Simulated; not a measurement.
# Cs₂O₂: crystal structure

Cs₂O₂ in the orthorhombic space group Immm, a = 4.186 Å, b = 6.206 Å and c = 7.298 Å. Cell and atoms were relaxed with LDA.

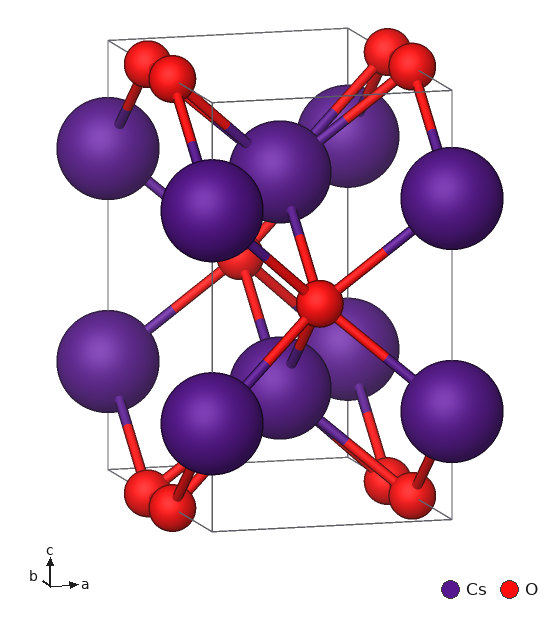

An atom on a face belongs half to this cell, one on an edge a quarter and one at a corner an eighth, since the neighbouring cells share it. That gives:

| element | place | drawn | share of each | atoms |
| --- | --- | --- | --- | --- |
| Cs | on an edge | 8 | 1/4 | 2 |
| Cs | inside | 2 | 1 | 2 |
| O | on an edge | 8 | 1/4 | 2 |
| O | inside | 2 | 1 | 2 |

So the cell holds 4 Cs and 4 O, which is four formula units of Cs₂O₂.

Its volume is 189.57 Å³ and the atoms in it weigh 595.62 u, so the density is 595.62 × 1.6605 / 189.57 = 5.22 g/cm³.

Run time: 80 s on 4 threads of Arm Neoverse N1, shared host (cell relaxation, LDA, CsO, 4 atoms, k-mesh 8×8×8, cutoff 420 eV).
